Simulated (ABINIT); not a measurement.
**Single-point calculation, with input and output: Na₂Cl**

- system: Na₂Cl (3 atoms in the cell)
- method: Kohn-Sham DFT of a periodic cell, LDA-PZ, PseudoDojo NC SR LDA v0.4.1 standard, no spin polarisation (ABINIT 10.8.3)

The structure derives from a Materials Project entry.

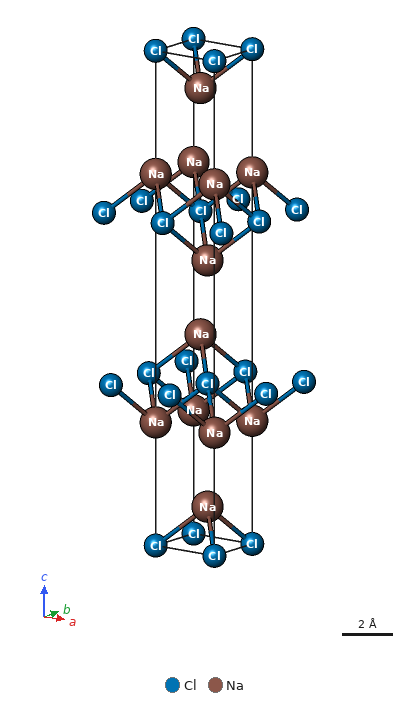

Fig. 1: The structure as given in the input (ball-and-stick view of the cell 3 times as large as that of the calculation, set on its symmetry axes, seen slightly off an axis; bonded neighbours outside the cell are drawn too). An atom can appear more than once, as a periodic image.

Input file
```
# Pseudopotentials
pp_dirpath "./"
pseudos "Cl.upf, Na.upf"

# Structure
acell 3*1.0
rprim
     3.7178229749     2.1464860954    12.7161137561
    -3.7178229749     2.1464860954    12.7161137561
     0.0000000000    -4.2929721908    12.7161137561
ntypat 2
znucl 17 11
natom 3
typat 1 2 2
xcart
     0.0000000000     0.0000000000     0.0000000000
     0.0000000000     0.0000000000     9.4961139986
     0.0000000000     0.0000000000    28.6522272698

# Plane-wave basis
ecut 1088.455450 eV

# k points
kptopt 1
ngkpt 6 6 6
nshiftk 1
shiftk 0.0 0.0 0.0

# Exchange and correlation
ixc 2

# Bands and occupations
nband 17
occopt 3
tsmear 0.05 eV

# SCF cycle
nstep 100
tolvrs 1.0e-10

# Output
iomode 3
prtwf 0
prtden 0
prteig 0
prtebands 0
enunit 2
```

Command:
```bash
abinit run.abi > log 2>&1
```

Log
```
.Version 10.8.3 of ABINIT
 Symmetries : space group R-3 m (#166); Bravais hR (rhombohedral)
================================================================================
 Values of the parameters that define the memory need of the present run
     intxc =       0    ionmov =       0      iscf =       7    lmnmax =       6
     lnmax =       6     mgfft =      80  mpssoang =       3    mqgrid =    3001
     natom =       3  nloc_mem =       1    nspden =       1   nspinor =       1
    nsppol =       1      nsym =      12    n1xccc =    2501    ntypat =       2
    occopt =       3   xclevel =       1
       mpw =        7396          nfft =      512000          nkpt =          32
================================================================================
================================================================================

--------------------------------------------------------------------------------
------------- Echo of variables that govern the present computation ------------
--------------------------------------------------------------------------------
 -outvars: echo values of preprocessed input variables --------
            acell      1.0000000000E+00  1.0000000000E+00  1.0000000000E+00 Bohr
              amu      3.54527000E+01  2.29897680E+01
             ecut      4.00000000E+01 Hartree
           enunit           2
              ixc           2
         kptrlatt        6    0    0      0    6    0      0    0    6
          kptrlen      4.46138757E+01
            natom           3
            nband          17
            ngfft          80      80      80
             nkpt          32
            nstep         100
             nsym          12
           ntypat           2
           occopt           3
           prtden           0
        prtebands           0
           prteig           0
            prtwf           0
            rprim      3.7178229749E+00  2.1464860954E+00  1.2716113756E+01
                      -3.7178229749E+00  2.1464860954E+00  1.2716113756E+01
                       0.0000000000E+00 -4.2929721908E+00  1.2716113756E+01
          spgroup         166
           tolvrs      1.00000000E-10
           tsmear      1.83746611E-03 Hartree
            typat      1  2  2
           xangst      0.0000000000E+00  0.0000000000E+00  0.0000000000E+00
                       5.8357115642E-18  1.9565538822E-17  5.0251271168E+00
                       4.8770252385E-17  3.4881869856E-17  1.5162105702E+01
            xcart      0.0000000000E+00  0.0000000000E+00  0.0000000000E+00
                       1.1027896606E-17  3.6973509880E-17  9.4961139985E+00
                       9.2162420099E-17  6.5917180788E-17  2.8652227270E+01
             xred      0.0000000000E+00  0.0000000000E+00  0.0000000000E+00
                       2.4892600000E-01  2.4892600000E-01  2.4892600000E-01
                       7.5107400000E-01  7.5107400000E-01  7.5107400000E-01
            znucl       17.00000   11.00000

================================================================================

 chkinp: Checking input parameters for consistency.

================================================================================
== DATASET  1 ==================================================================

--- !DatasetInfo
iteration_state: {dtset: 1, }
dimensions: {natom: 3, nkpt: 32, mband: 17, nsppol: 1, nspinor: 1, nspden: 1, mpw: 7396, }
cutoff_energies: {ecut:  40.0, pawecutdg:  -1.0, }
electrons: {nelect:   2.50000000E+01, charge:   0.00000000E+00, occopt:   3.00000000E+00, tsmear:   1.83746611E-03, }
meta: {optdriver: 0, ionmov: 0, optcell: 0, iscf: 7, paral_kgb: 0, }
...

 Exchange-correlation functional for the present dataset will be:
  LDA: Perdew-Zunger-Ceperley-Alder - ixc=2
  J.P.Perdew and A.Zunger, PRB 23, 5048 (1981)

 Real(R)+Recip(G) space primitive vectors, cartesian coordinates (Bohr,Bohr^-1):
 R(1)=  3.7178230  2.1464861 12.7161138  G(1)=  0.1344873  0.0776463  0.0262135
 R(2)= -3.7178230  2.1464861 12.7161138  G(2)= -0.1344873  0.0776463  0.0262135
 R(3)=  0.0000000 -4.2929722 12.7161138  G(3)=  0.0000000 -0.1552926  0.0262135
 Unit cell volume ucvol=  6.0886701E+02 bohr^3
 Angles (23,13,12)=  3.21637608E+01  3.21637608E+01  3.21637608E+01 degrees

 getcut: wavevector=  0.0000  0.0000  0.0000  ngfft=  80  80  80
         ecut(hartree)=     40.000   => boxcut(ratio)=   2.09371

--- Pseudopotential description ------------------------------------------------
- pspini: atom type   1  psp file is ./Cl.upf
12 -1012 2 -1 1016                            pspcod,pspxc,lmax,lloc,mmax
     nproj     2     2     2

- pspini: atom type   2  psp file is ./Na.upf
12 -1012 1 -1 1968                            pspcod,pspxc,lmax,lloc,mmax
     nproj     2     2     0

   6.90809537E+02                                ecore*ucvol(ha*bohr**3)
--------------------------------------------------------------------------------

================================================================================

--- !BeginCycle
iteration_state: {dtset: 1, }
solver: {iscf: 7, nstep: 100, nline: 4, wfoptalg: 0, }
tolerances: {tolvrs: 1.00E-10, }
...

     iter   Etot(hartree)      deltaE(h)  residm     vres2
 ETOT  1  -107.61522574721    -1.076E+02 3.410E-01 6.699E+02
 ETOT  2  -107.74010751828    -1.249E-01 4.287E-03 9.499E+01
 ETOT  3  -107.74319954425    -3.092E-03 5.414E-04 5.633E+01
 ETOT  4  -107.74341175585    -2.122E-04 2.519E-04 1.827E+01
 ETOT  5  -107.74349765340    -8.590E-05 8.517E-05 7.230E-01
 ETOT  6  -107.74350436783    -6.714E-06 9.203E-05 6.160E-02
 ETOT  7  -107.74350688478    -2.517E-06 6.704E-05 2.201E-03
 ETOT  8  -107.74350699639    -1.116E-07 8.626E-05 1.163E-05
 ETOT  9  -107.74350699654    -1.584E-10 5.838E-05 1.370E-06
 ETOT 10  -107.74350699661    -6.548E-11 7.182E-05 5.948E-08
 ETOT 11  -107.74350699661    -2.828E-12 4.413E-05 6.252E-09
 ETOT 12  -107.74350699662    -3.226E-12 5.264E-05 9.444E-11

 At SCF step   12       vres2   =  9.44E-11 < tolvrs=  1.00E-10 =>converged.

 Cartesian components of stress tensor (hartree/bohr^3)
  sigma(1 1)=  6.04574020E-05  sigma(3 2)=  0.00000000E+00
  sigma(2 2)=  6.04574019E-05  sigma(3 1)=  0.00000000E+00
  sigma(3 3)=  5.96645250E-05  sigma(2 1)=  0.00000000E+00

--- !ResultsGS
iteration_state: {dtset: 1, }
comment   : Summary of ground state results
lattice_vectors:
- [  3.7178230,   2.1464861,  12.7161138, ]
- [ -3.7178230,   2.1464861,  12.7161138, ]
- [  0.0000000,  -4.2929722,  12.7161138, ]
lattice_lengths: [  13.42122,   13.42122,   13.42122, ]
lattice_angles: [ 32.164,  32.164,  32.164, ] # degrees, (23, 13, 12)
lattice_volume:   6.0886701E+02
convergence: {deltae: -3.226E-12, res2:  9.444E-11, residm:  5.264E-05, diffor: null, }
etotal    :  -1.07743507E+02
entropy   :   0.00000000E+00
fermie    :   5.95895694E-02
cartesian_stress_tensor: # hartree/bohr^3
- [  6.04574020E-05,   0.00000000E+00,   0.00000000E+00, ]
- [  0.00000000E+00,   6.04574019E-05,   0.00000000E+00, ]
- [  0.00000000E+00,   0.00000000E+00,   5.96645250E-05, ]
pressure_GPa:  -1.7709E+00
xred      :
- [  0.0000E+00,   0.0000E+00,   0.0000E+00, Cl]
- [  2.4893E-01,   2.4893E-01,   2.4893E-01, Na]
- [  7.5107E-01,   7.5107E-01,   7.5107E-01, Na]
cartesian_forces: # hartree/bohr
- [ -1.66504095E-19,  -4.68713686E-19,  -1.44560290E-19, ]
- [ -5.71409369E-19,  -3.66539819E-19,   2.01293973E-03, ]
- [  7.37913464E-19,   8.35253505E-19,  -2.01293973E-03, ]
force_length_stats: {min:   5.17990164E-19, max:   2.01293973E-03, mean:   1.34195982E-03, }
...

 Integrated electronic density in atomic spheres:
 ------------------------------------------------
 Atom  Sphere_radius  Integrated_density
    1        2.00000          5.05089719
    2        2.00000          7.93205299
    3        2.00000          7.93205299
================================================================================

 ----iterations are completed or convergence reached----

 Mean square residual over all n,k,spin=   13.988E-08; max=  52.641E-06
 reduced coordinates (array xred) for    3 atoms
       0.000000000000      0.000000000000      0.000000000000
       0.248926000000      0.248926000000      0.248926000000
       0.751074000000      0.751074000000      0.751074000000
 rms dE/dt=  2.0900E-02; max dE/dt=  2.5597E-02; dE/dt below (all hartree)
    1       0.000000000000      0.000000000000      0.000000000000
    2      -0.025596770529     -0.025596770529     -0.025596770529
    3       0.025596770529      0.025596770529      0.025596770529

 cartesian coordinates (angstrom) at end:
    1      0.00000000000000     0.00000000000000     0.00000000000000
    2      0.00000000000000     0.00000000000000     5.02512711676052
    3      0.00000000000000     0.00000000000000    15.16210570247904

 cartesian forces (hartree/bohr) at end:
    1     -0.00000000000000    -0.00000000000000    -0.00000000000000
    2     -0.00000000000000    -0.00000000000000     0.00201293972516
    3      0.00000000000000     0.00000000000000    -0.00201293972516
 frms,max,avg= 9.4890889E-04 2.0129397E-03   0.000E+00  0.000E+00  0.000E+00 h/b

 cartesian forces (eV/Angstrom) at end:
    1     -0.00000000000000    -0.00000000000000    -0.00000000000000
    2     -0.00000000000000    -0.00000000000000     0.10350952244299
    3      0.00000000000000     0.00000000000000    -0.10350952244299
 frms,max,avg= 4.8794857E-02 1.0350952E-01   0.000E+00  0.000E+00  0.000E+00 e/A
 length scales=  1.000000000000  1.000000000000  1.000000000000 bohr
              =  0.529177210544  0.529177210544  0.529177210544 angstroms
 Fermi (or HOMO) energy (hartree) =   0.05959   Average Vxc (hartree)=  -0.27374
 Eigenvalues (hartree) for nkpt=  32  k points:
 kpt#   1, nband= 17, wtk=  0.00463, kpt=  0.0000  0.0000  0.0000 (reduced coord)
  -1.87258   -1.87256   -0.86213   -0.86208   -0.86208   -0.86201   -0.86201   -0.86136
  -0.54953   -0.13993   -0.09424   -0.09424   -0.01093    0.15039    0.16603    0.31749
   0.31750
      occupation numbers for kpt#   1
   2.00000    2.00000    2.00000    2.00000    2.00000    2.00000    2.00000    2.00000
   2.00000    2.00000    2.00000    2.00000    2.00000    0.00000    0.00000    0.00000
   0.00000
 prteigrs : prtvol=0 or 1, do not print more k-points.

 Fermi (or HOMO) energy (eV) =   1.62151   Average Vxc (eV)=  -7.44887
 Eigenvalues (   eV  ) for nkpt=  32  k points:
 kpt#   1, nband= 17, wtk=  0.00463, kpt=  0.0000  0.0000  0.0000 (reduced coord)
 -50.95551  -50.95490  -23.45982  -23.45828  -23.45828  -23.45648  -23.45648  -23.43893
 -14.95357   -3.80775   -2.56440   -2.56440   -0.29734    4.09229    4.51800    8.63947
   8.63957
 prteigrs : prtvol=0 or 1, do not print more k-points.

--- !EnergyTerms
iteration_state     : {dtset: 1, }
comment             : Components of total free energy in Hartree
kinetic             :  6.10044221093979E+01
hartree             :  4.43776809711240E+01
xc                  : -1.77860106759599E+01
Ewald energy        : -4.85335884291796E+01
psp_core            :  1.13458198505533E+00
local_psp           : -1.20499928928920E+02
non_local_psp       : -2.74404919235752E+01
internal            : -1.07743334892057E+02
'-kT*entropy'       : -1.72104559045754E-04
total_energy        : -1.07743506996617E+02
total_energy_eV     : -2.93185018438149E+03
band_energy         : -1.96359913748027E+01
...

 Cartesian components of stress tensor (hartree/bohr^3)
  sigma(1 1)=  6.04574020E-05  sigma(3 2)=  0.00000000E+00
  sigma(2 2)=  6.04574019E-05  sigma(3 1)=  0.00000000E+00
  sigma(3 3)=  5.96645250E-05  sigma(2 1)=  0.00000000E+00

-Cartesian components of stress tensor (GPa)         [Pressure= -1.7709E+00 GPa]
- sigma(1 1)=  1.77871818E+00  sigma(3 2)=  0.00000000E+00
- sigma(2 2)=  1.77871817E+00  sigma(3 1)=  0.00000000E+00
- sigma(3 3)=  1.75539093E+00  sigma(2 1)=  0.00000000E+00

== END DATASET(S) ==============================================================
================================================================================

 -outvars: echo values of variables after computation  --------
            acell      1.0000000000E+00  1.0000000000E+00  1.0000000000E+00 Bohr
           etotal     -1.0774350700E+02
            fcart     -1.6650409536E-19 -4.6871368576E-19 -1.4456028966E-19
                      -5.7140936911E-19 -3.6653981933E-19  2.0129397252E-03
                       7.3791346447E-19  8.3525350509E-19 -2.0129397252E-03
            rprim      3.7178229749E+00  2.1464860954E+00  1.2716113756E+01
                      -3.7178229749E+00  2.1464860954E+00  1.2716113756E+01
                       0.0000000000E+00 -4.2929721908E+00  1.2716113756E+01
           strten      6.0457401950E-05  6.0457401875E-05  5.9664525045E-05
                       0.0000000000E+00  0.0000000000E+00  0.0000000000E+00
           xangst      0.0000000000E+00  0.0000000000E+00  0.0000000000E+00
                       5.8357115642E-18  1.9565538822E-17  5.0251271168E+00
                       4.8770252385E-17  3.4881869856E-17  1.5162105702E+01
             xred      0.0000000000E+00  0.0000000000E+00  0.0000000000E+00
                       2.4892600000E-01  2.4892600000E-01  2.4892600000E-01
                       7.5107400000E-01  7.5107400000E-01  7.5107400000E-01
 Calculation completed.
```

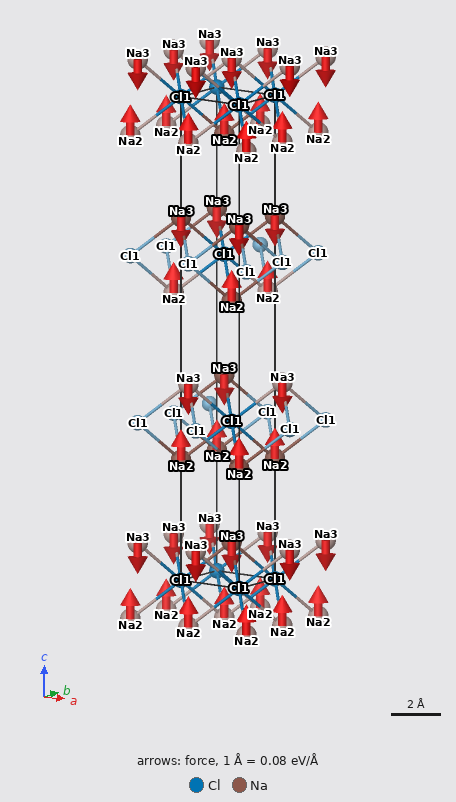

Fig. 2: Forces on the atoms as red arrows (ball-and-stick view of the cell 3 times as large as that of the calculation, set on its symmetry axes, seen slightly off an axis; neighbours outside the cell are drawn fainter; atoms are numbered from 1 in the order of the input). The largest act on Na2, Na3 (0.10 eV/Å). The geometry is not a stationary point of this energy.

Results in brief

- outcome: converged
- space group (tolerance 0.01 Å): R-3m (166)
- electrons treated: 25
- free energy: −2931.8502 eV
- Fermi energy: 1.622 eV
- gap on the k-point mesh: none (metallic)
- pressure: −1.77 GPa
- largest force (length of the vector): 0.104 eV/Å
- hardware: 1 thread of AMD EPYC (Zen 5), 32 GiB of memory available, shared host
- wall time: 3.7 min
- peak memory: 0.24 GiB

Remarks

The cell holds an odd number of electrons but the run has no spin polarisation, so a band is left half filled.
